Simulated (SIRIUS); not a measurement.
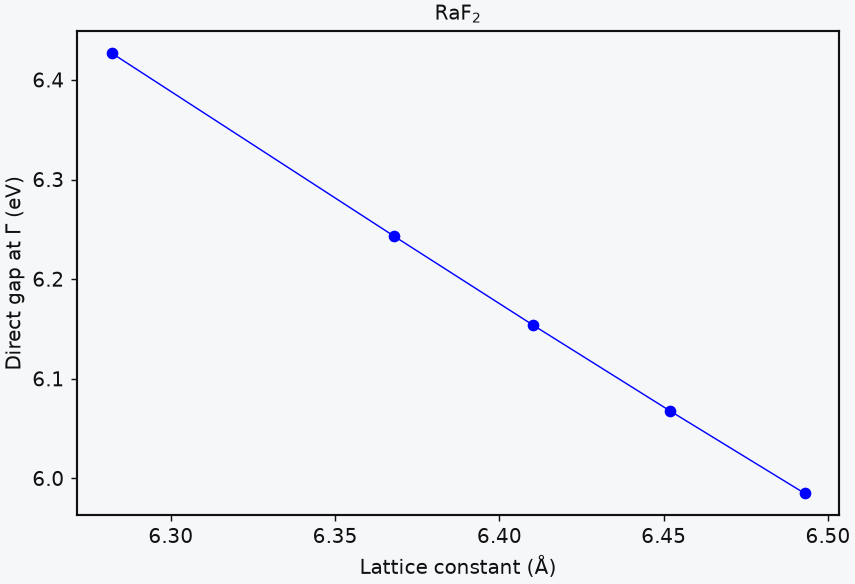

Direct gap at Γ.

System: fluorite-type RaF$_{2}$, space group Fm-3m, 3 atoms in the primitive cell. The cell is scaled uniformly. Method: PBE, all-electron FP-LAPW, no spin polarisation, no spin-orbit coupling, 7×7×7 k mesh, Fermi-Dirac smearing of 0.05 eV (SIRIUS 7.12.0).

How does this gap move from a = 6.282 Å to a = 6.493 Å?

Γ falls by 0.45 eV.

What is the deformation potential dE/d ln V?

A straight line against ln V has a slope of −4.5 eV at Γ.

The values:
| cell | Γ (eV) |
| --- | --- |
| a = 6.282 Å | 6.43 |
| a = 6.368 Å | 6.24 |
| a = 6.410 Å | 6.15 |
| a = 6.452 Å | 6.07 |
| a = 6.493 Å | 5.98 |

The smallest gap over all k points computed is 6.24, 6.10, 6.02, 5.95 and 5.88 eV in turn; it lies up to 0.19 eV under the lowest value plotted. Spin-orbit coupling is left out, which matters for Ra. LDA, GGA and most meta-GGA functionals understate gaps. A mesh with an odd division misses points of the zone boundary, where a smaller gap can lie.

Wall-clock times with 3 atoms in the input: PBE single point, 2.6 min; PBE equation of state (4 runs), 2.2 to 7.5 min each. They ran on one thread of Intel Xeon 6975P-C (Granite Rapids). This isn't a like-for-like benchmark. The hosts were shared with other jobs.
